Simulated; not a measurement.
**Formation energy and levels of the self-interstitial O_i (6-fold void) in ZnO (P6_3mc)**

Charge states of O_i (6-fold void) in ZnO (P6_3mc), set against the band edges. Model: a cell of 72 host atoms with 1 O put in.

Program: an electronic-structure code. Level of theory: place-levels on r2SCAN runs: charge-transition levels and formation energies with image-charge correction and potential alignment at the atomic sites; PAW set soft_1. Results are calculated unless marked as measured.

**What experiment says.**

“Band structure of ZnO from resonant x-ray emission spectroscopy” (2008, arxiv:0805.4641) quotes from earlier work for ZnO, wurtzite (bulk crystal): band gap (fundamental direct gap at Gamma, experimental literature value) 3.4 eV [Rounded literature value quoted in passing for comparison with theory; sample, method and …].

### Step 1. Set-up

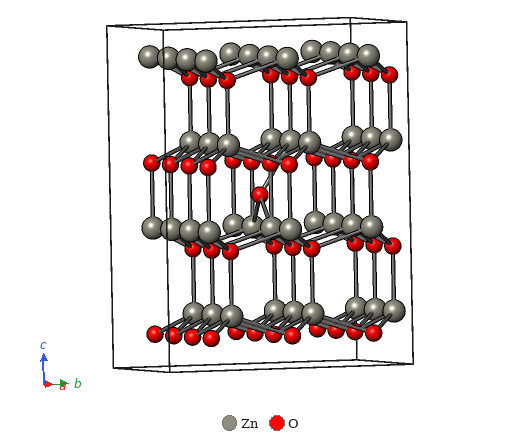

The starting structure, seen slightly off an axis (zinc grey, oxygen red). Some periodic images of atoms are drawn too.

The cell holds 73 atoms: 36 Zn and 37 O. Its edges and angles: a = 9.705 Å, b = 9.705 Å, c = 10.424 Å, α = 90.0°, β = 90.0°, γ = 120.0°. It derives from ZnO (space group P6_3mc). Nearest the centre at fractional (0.719, 0.772, 0.345): O73 at 0.00 Å, Zn70 at 1.89 Å, O68 at 1.89 Å, O67 at 1.90 Å, O43 at 1.90 Å, Zn65 at 1.90 Å, Zn41 at 1.90 Å, Zn62 at 2.92 Å.

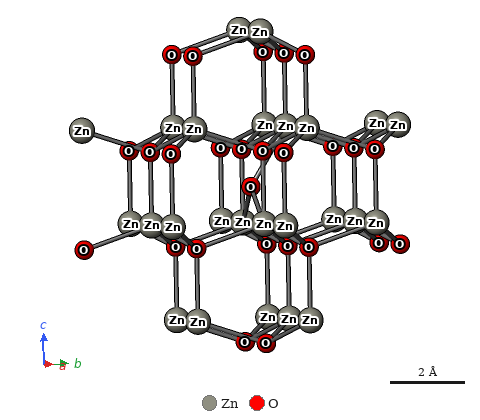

The atoms within 5 Å of the centre.

Screening for the image-charge correction: ε∞ = (5.30, 5.30, 5.34), ε0 = (10.07, 10.07, 10.93), from a response run on this crystal (DFPT, PBEsol) at that run's own cell.

The cell's shortest repeat is 9.7 Å.

### Step 2. Charge states

Levels follow from differences of total energies between charge states, each relaxed by itself.

Random displacements of about 0.05 Å break the site symmetry at the start, so that the relaxation can reach a distorted minimum if there is one. Forces are taken at one point at (¼, ¼, ¼). The cell holds 2 electrons more than the neutral one, with a uniform background that keeps it neutral on the whole.

The sampling was tested on the host first: at the k-points planned (1x1x1 shifted 0.25 0.25 0.25) its energy lies -0.008 eV an atom from the dense-mesh value, under the bound of 0.02 eV set for this test; that bounds the host's error, not the defect's.

One of the inputs; charge, spin and start change from state to state.

The input, qm2.relax/input.yaml:

```yaml
crystal:
  lattice:
    - [9.70468648, 0.0, 0.0]
    - [-4.85234324, 8.40450503, 0.0]
    - [0.0, 0.0, 10.424417]
  atoms:
    - { symbol: Zn, position: [0.22222222, 0.11111111, 0.25020876] }
    - { symbol: Zn, position: [0.11111111, 0.22222222, 0.00020876] }
[... 17 atom lines left out ...]
    - { symbol: O, position: [0.11111111, 0.88888889, 0.18994624] }
[... 1 atom line left out ...]
    - { symbol: Zn, position: [0.11111111, 0.88888889, 0.50020876] }
[... 10 atom lines left out ...]
    - { symbol: Zn, position: [0.55555556, 0.44444444, 0.25020876] }
[... 1 atom line left out ...]
    - { symbol: O, position: [0.55555556, 0.44444444, 0.43994624] }
    - { symbol: O, position: [0.44444444, 0.55555556, 0.18994624] }
[... 1 atom line left out ...]
    - { symbol: Zn, position: [0.44444444, 0.55555556, 0.50020876] }
[... 2 atom lines left out ...]
    - { symbol: Zn, position: [0.55555556, 0.77777778, 0.25020876] }
[... 1 atom line left out ...]
    - { symbol: O, position: [0.55555556, 0.77777778, 0.43994624] }
[... 2 atom lines left out ...]
    - { symbol: Zn, position: [0.44444444, 0.88888889, 0.50020876] }
[... 2 atom lines left out ...]
    - { symbol: Zn, position: [0.88888889, 0.11111111, 0.25020876] }
[... 1 atom line left out ...]
    - { symbol: O, position: [0.88888889, 0.11111111, 0.43994624] }
[... 8 atom lines left out ...]
    - { symbol: O, position: [0.77777778, 0.55555556, 0.18994624] }
[... 1 atom line left out ...]
    - { symbol: Zn, position: [0.77777778, 0.55555556, 0.50020876] }
[... 2 atom lines left out ...]
    - { symbol: Zn, position: [0.88888889, 0.77777778, 0.25020876] }
    - { symbol: Zn, position: [0.77777778, 0.88888889, 0.00020876] }
    - { symbol: O, position: [0.88888889, 0.77777778, 0.43994624] }
    - { symbol: O, position: [0.77777778, 0.88888889, 0.18994624] }
[... 1 atom line left out ...]
    - { symbol: Zn, position: [0.77777778, 0.88888889, 0.50020876] }
[... 1 atom line left out ...]
    - { symbol: O, position: [0.77777778, 0.88888889, 0.68994624] }
    - { symbol: O, position: [0.719085, 0.771503, 0.345078] }
  host:
    repeats: [3, 3, 2]
    atoms:
      - { symbol: Zn, position: [0.66666667, 0.33333333, 0.50041752] }
      - { symbol: Zn, position: [0.33333333, 0.66666667, 0.00041752] }
      - { symbol: O, position: [0.66666667, 0.33333333, 0.87989248] }
      - { symbol: O, position: [0.33333333, 0.66666667, 0.37989248] }
total_charge: -2
basis:
  ecutwfc: 500
  xc_grid: 2
hamiltonian:
  xc: r2scan
  pseudopotentials: { kind: paw, paw: { folder: soft_1 } }
kpoints:
  mp_grid: { grid: [1, 1, 1], shift: [0.25, 0.25, 0.25] }
scf:
  occupations: { method: fixed }
  max_iter: 80
output:
  forces: true
  charged_corrections:
    epsilon: [5.3, 5.3, 5.34]
    static_epsilon: [10.07, 10.07, 10.93]
    defect_position: [0.719085, 0.771503, 0.345078]
relax:
  f_tol: 0.02
  max_steps: 80
  random_displacement: { amplitude: 0.05, seed: 3950 }
checkpoint:
  write: "../qm2.relax.run"
  compress: false
  write_wavefunctions: true
  write_every: 100000
```

On the command line:

```console
$ dft run input.yaml --threads 4 --pin off --max-ram 15073MiB --backend cpu --events-out ev --progress --plain --runs-dir out
```

The relaxed structure is kept and the sampling changed to a 2×2×2 shifted mesh.

The run of this state that the levels use, under r2SCAN:

The input, qm2.point/input.yaml:

```yaml
crystal:
  checkpoint: "../qm2.relax.run"
  host: checkpoint
total_charge: -2
basis:
  ecutwfc: 500
  xc_grid: 2
hamiltonian:
  xc: r2scan
  pseudopotentials: { kind: paw, paw: { folder: soft_1 } }
kpoints:
  mp_grid: { grid: [2, 2, 2], shift: [0.5, 0.5, 0.5] }
scf:
  occupations: { method: fermi_dirac, width: 0.01 }
  max_iter: 80
output:
  forces: true
  eigenvalues: true
  charged_corrections:
    epsilon: [5.3, 5.3, 5.34]
    static_epsilon: [10.07, 10.07, 10.93]
    defect_position: [0.719085, 0.771503, 0.345078]
  eigenstates: { localisation: true }
  populations: true
checkpoint:
  read: "../qm2.relax.run"
  write: "../qm2.point.run"
  compress: false
  write_wavefunctions: false
  write_every: 100000
```

Relaxations under r2SCAN at one point at (¼, ¼, ¼); times on 4 threads of Arm Neoverse V2, shared host:

| charge | moment (μB) | occupations | outcome | steps | largest displacement against the far atoms (Å) | time |
| --- | --- | --- | --- | --- | --- | --- |
| −2 | 0 | fixed | converged | 7 | 0.88 | 4.1 min |
| −2 | 2 | fixed | converged | 16 | 0.98 | 19 min |
| −1 | 1 | fixed | converged | 17 | 1.05 | 21 min |
| 0 | 0 | fixed | converged | 15 | 1.28 | 7.7 min |
| 0 | 2 | fixed | converged | 11 | 0.57 | 14 min |
| +1 | 1 | fixed | converged | 14 | 1.24 | 19 min |

Single points under r2SCAN at a 2×2×2 shifted mesh; times on 4 threads of Arm Neoverse V2, shared host:

| charge | moment (μB) | occupations | outcome | time |
| --- | --- | --- | --- | --- |
| −2 | 0 | fermi-dirac | converged | 2.9 min |
| −2 | 2 | fermi-dirac | converged | 6.8 min |
| −1 | 1 | fermi-dirac | converged | 8.2 min |
| 0 | 0 | fermi-dirac | converged | 3.6 min |
| 0 | 2 | fermi-dirac | converged | 7.8 min |
| +1 | 1 | fermi-dirac | converged | 9.7 min |

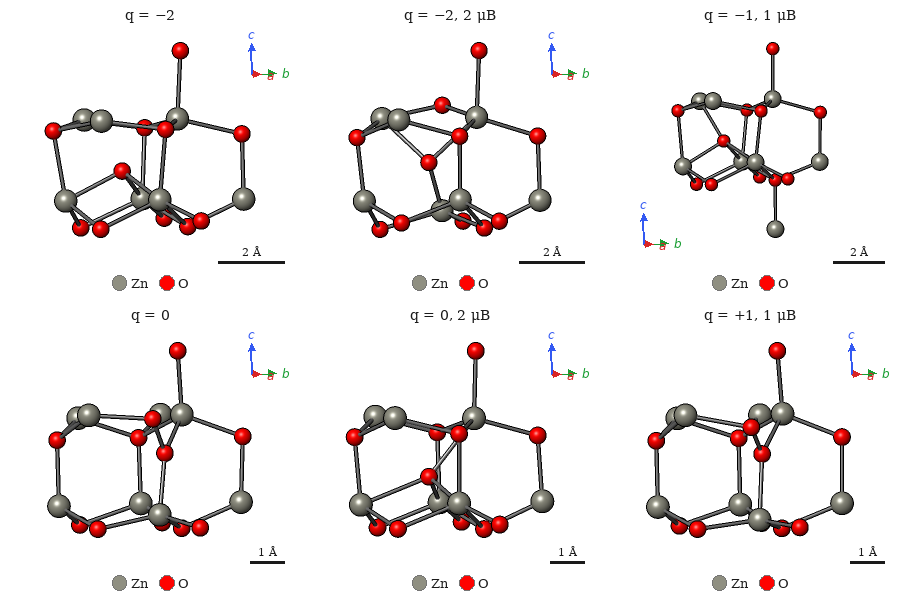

The structures near the centre after relaxation with r2SCAN, by charge.

Distances (Å) from O73 to the nearest atoms after relaxation with r2SCAN:

| charge | moment (μB) | 1. | 2. | 3. | 4. | 5. | 6. |
| --- | --- | --- | --- | --- | --- | --- | --- |
| −2 | 0 | Zn 1.96 | Zn 1.96 | Zn 1.96 | Zn 2.32 | Zn 2.33 | Zn 2.34 |
| −2 | 2 | Zn 1.88 | Zn 2.07 | Zn 2.07 | O 2.18 | Zn 2.49 | Zn 2.49 |
| −1 | 1 | Zn 1.95 | Zn 2.02 | Zn 2.07 | O 2.23 | Zn 2.25 | O 2.42 |
| 0 | 0 | O 1.46 | Zn 1.93 | Zn 1.93 | O 2.66 | Zn 2.73 | Zn 2.73 |
| 0 | 2 | Zn 1.92 | Zn 1.93 | Zn 2.21 | Zn 2.23 | O 2.28 | O 2.30 |
| +1 | 1 | O 1.35 | Zn 2.01 | Zn 2.02 | O 2.66 | Zn 2.75 | O 2.81 |

### Step 3. Levels against the band edges, r2SCAN

A charged cell interacts with its images and the background, and its potential has another zero than the host's. place-levels removes the first by a point-charge model, screened by the static dielectric constant since the ions have relaxed around the charge, and the second by comparing potentials at atoms far from the defect.

The host is a run of the defect-free crystal in the same cutoffs, grids and k-points, so that basis and sampling errors cancel in part in the differences. The host is run in a cell of 4 atoms on a matching mesh. Its band edges are searched through the zone by a band path, so the gap is smaller than, or equal to, that on the mesh. Chemical potentials are energies per atom of O (O2 molecule), run with the same functional and cutoff.

The input, levels.point.yaml:

```yaml
host:
  run: host.point.run
states: [qm2.point.run, qm2_M2.point.run, qm1_M1.point.run, q0.point.run, q0_M2.point.run, qp1_M1.point.run]
geometry_from:
  qm2.point.run: qm2.relax.run
  qm2_M2.point.run: qm2_M2.relax.run
  qm1_M1.point.run: qm1_M1.relax.run
  q0.point.run: q0.relax.run
  q0_M2.point.run: q0_M2.relax.run
  qp1_M1.point.run: qp1_M1.relax.run
  host.point.run: host.relax.run
chemical_potentials:
  O:
    energy: -565.989614
    dataset: <sha256 of the dataset>
epsilon: [5.3, 5.3, 5.34]
static_epsilon: [10.07, 10.07, 10.93]
vertical:
  - { from: qm2.point.run, to: qm2.point_neutral.run }
  - { from: qm2_M2.point.run, to: qm2_M2.point_neutral.run }
  - { from: qm1_M1.point.run, to: qm1_M1.point_neutral.run }
  - { from: qp1_M1.point.run, to: qp1_M1.point_neutral.run }
```

On the command line:

```console
$ dft place-levels levels.point.yaml -- --threads 4 --pin off --max-ram 15073MiB
```

Numbers of over 12 decimals in the logs are rounded to 6 here.

Output:

```text
[... repeated set-up lines and file paths are left out, and long positions are rounded to six places ...]
(+1/0) 0.013 eV beneath the valence edge (-0.115 eV without the band-filling correction), in the valence band
(0/-1) 1.858 eV above the valence edge, in the conduction band; not on the lower envelope
(-1/-2) 1.314 eV above the valence edge (+1.407 eV without the band-filling correction), in the conduction band; not on the lower envelope
(0/-2) 1.586 eV above the valence edge (+1.632 eV without the band-filling correction), in the conduction band: charges between them are lowest nowhere
formation energy of charge +1: +1.897 eV with the Fermi level at the valence edge
formation energy of charge 0: +1.884 eV with the Fermi level at the valence edge
formation energy of charge -1: +3.741 eV with the Fermi level at the valence edge
formation energy of charge -2: +5.056 eV with the Fermi level at the valence edge
vertical -2 to 0: no energy, since no alignment is typed
  the change from vertical[0].from (qm2.point.run) to vertical[0].to (qm2.point_neutral.run): by its potential at epsilon [5.3, 5.3, 5.34] it stands at 0.620 0.715 0.354, with an rms radius of about 3.3 Å (1.8 1.8 2.0 Å across the planes of the cell's [...]
vertical -2 to 0: no energy, since no alignment is typed
  the change from vertical[1].from (qm2_M2.point.run) to vertical[1].to (qm2_M2.point_neutral.run): by its spins about the atoms it stands at 0.577 0.758 0.449, with an rms radius of about 3.4 Å (1.7 1.7 2.4 Å across the planes of the cell's vectors); [...]
vertical -1 to 0: no energy, since no alignment is typed
  the change from vertical[2].from (qm1_M1.point.run) to vertical[2].to (qm1_M1.point_neutral.run): by its spins about the atoms it stands at 0.614 0.617 0.357, with an rms radius of about 2.4 Å (1.1 1.6 1.3 Å across the planes of the cell's vectors); [...]
vertical +1 to 0: no energy, since no alignment is typed
  the change from vertical[3].from (qp1_M1.point.run) to vertical[3].to (qp1_M1.point_neutral.run): by its potential at epsilon [5.3, 5.3, 5.34] it stands at 0.864 0.787 0.434, with an rms radius of about 0.0 Å (0.0 0.0 0.0 Å across the planes of the cell's [...]
  edges by r2scan, gap 1.235 eV; the host is sampled to repeats of 19.41 Å
  the defect's cells are sampled to repeats of 19.41 Å, like sampling
  charge +1: -140788.4859 eV with its correction of +0.273 eV, at epsilon [10.07, 10.07, 10.93], aligned at sites: +0.0638 eV, mean over 32 atomic sites at or beyond 4.85 Å from the defect at [0.7191, 0.7715, 0.3451], with +0.000023 for the charge's moments [...]
  charge 0: +0.000 eV for its dipole among its images, +0.010 omitted
  charge -1: -140772.9080 eV with its correction of +0.128 eV, at epsilon [10.07, 10.07, 10.93], aligned at sites: +0.0810 eV, mean over 32 atomic sites at or beyond 4.85 Å from the defect at [0.7191, 0.7715, 0.3451], with -0.015111 for the charge's moments [...]
  charge -2: -140764.5832 eV with its correction of +0.606 eV, at epsilon [10.07, 10.07, 10.93], aligned at sites: +0.1157 eV, mean over 32 atomic sites at or beyond 4.85 Å from the defect at [0.7191, 0.7715, 0.3451], with -0.000833 for the charge's moments [...]
  charge 0: states[4] (q0_M2.point.run) stands 1.241 eV higher, with a moment of 2.00 μB against 0.00
  charge -2: states[1] (qm2_M2.point.run) stands 1.104 eV higher, with a moment of 2.00 μB against 0.00
  of states[5] (qp1_M1.point.run): a band-filling correction moves a carrier to the host's band edge, which changes its energy by -0.102 eV; its displacements don't fall off away from the defect: farther atoms stand 0.028 Å off the host's places. [...]
  of states[2] (qm1_M1.point.run): it parts from the run at its places by a charge that spreads by about 1.6 Å along one vector (1.5 Å or more is wide), by the spins about the atoms, where the cell does not tell a trapped carrier from a band state. [...]
  of states[0] (qm2.point.run): it parts from the run at its places by a charge that spreads by about 1.8 Å along one vector (1.5 Å or more is wide), by its potential at epsilon [5.3, 5.3, 5.34], taken for that of held ions (one typed too small widens it), [...]
  of states[4] (q0_M2.point.run): its displacements don't fall off away from the defect: farther atoms stand 0.035 Å off the host's places. [...]
  of states[1] (qm2_M2.point.run): it parts from the run at its places by a charge that spreads by about 2.4 Å along one vector (1.8 Å or more is wide), by the spins about the atoms, where the cell does not tell a trapped carrier from a band state. [...]
  of vertical[0].from (qm2.point.run): its displacements don't fall off away from the defect: farther atoms stand 0.072 Å off the host's places. [...]
  vertical[0].to (qm2.point_neutral.run): levels filled in part (TS 0.015 eV): its energy is of no whole electron's
  of vertical[0].to (qm2.point_neutral.run): its displacements don't fall off away from the defect: farther atoms stand 0.072 Å off the host's places. [...]
  of vertical[1].from (qm2_M2.point.run): its moments are held at its close (magnetization.spin_locking), by a field of 0.578 eV a Bohr magneton, and its energy and levels are of the state that this holds: a run that lets them go can end lower; [...]
  of vertical[2].from (qm1_M1.point.run): its displacements don't fall off away from the defect: farther atoms stand 0.054 Å off the host's places. [...]
  vertical[2].to (qm1_M1.point_neutral.run): levels filled in part (TS 0.003 eV): its energy is of no whole electron's
  of vertical[2].to (qm1_M1.point_neutral.run): its displacements don't fall off away from the defect: farther atoms stand 0.054 Å off the host's places. [...]
  of vertical[3].from (qp1_M1.point.run): its displacements don't fall off away from the defect: farther atoms stand 0.028 Å off the host's places. [...]
  of vertical[3].to (qp1_M1.point_neutral.run): its displacements don't fall off away from the defect: farther atoms stand 0.028 Å off the host's places. [...]
```

Elapsed: 0.62 s, on 4 threads of Arm Neoverse V2, shared host.

(Part 1 of 2 ends here.)

[Logs are printed without paths, hosts, clocks, repeated set-up lines and the standing remarks that a program may print on its own settings, such as how far it seeks lower states.]

[Hosts, paths, dates, database ids (printed as entryN), source tags and the programs' standing remarks are cut or masked in the printed files.]

[Where a table of states has a column of steps, it counts the stored structures, which are thinned; the runs took as many ionic steps or more.]

[A defect's name tells the site on which it was built; relaxed atoms can leave that site.]

[For some hosts the program warned that the k-mesh of the response run may be too coarse for force constants and the static dielectric constant; such warnings are not shown here.]
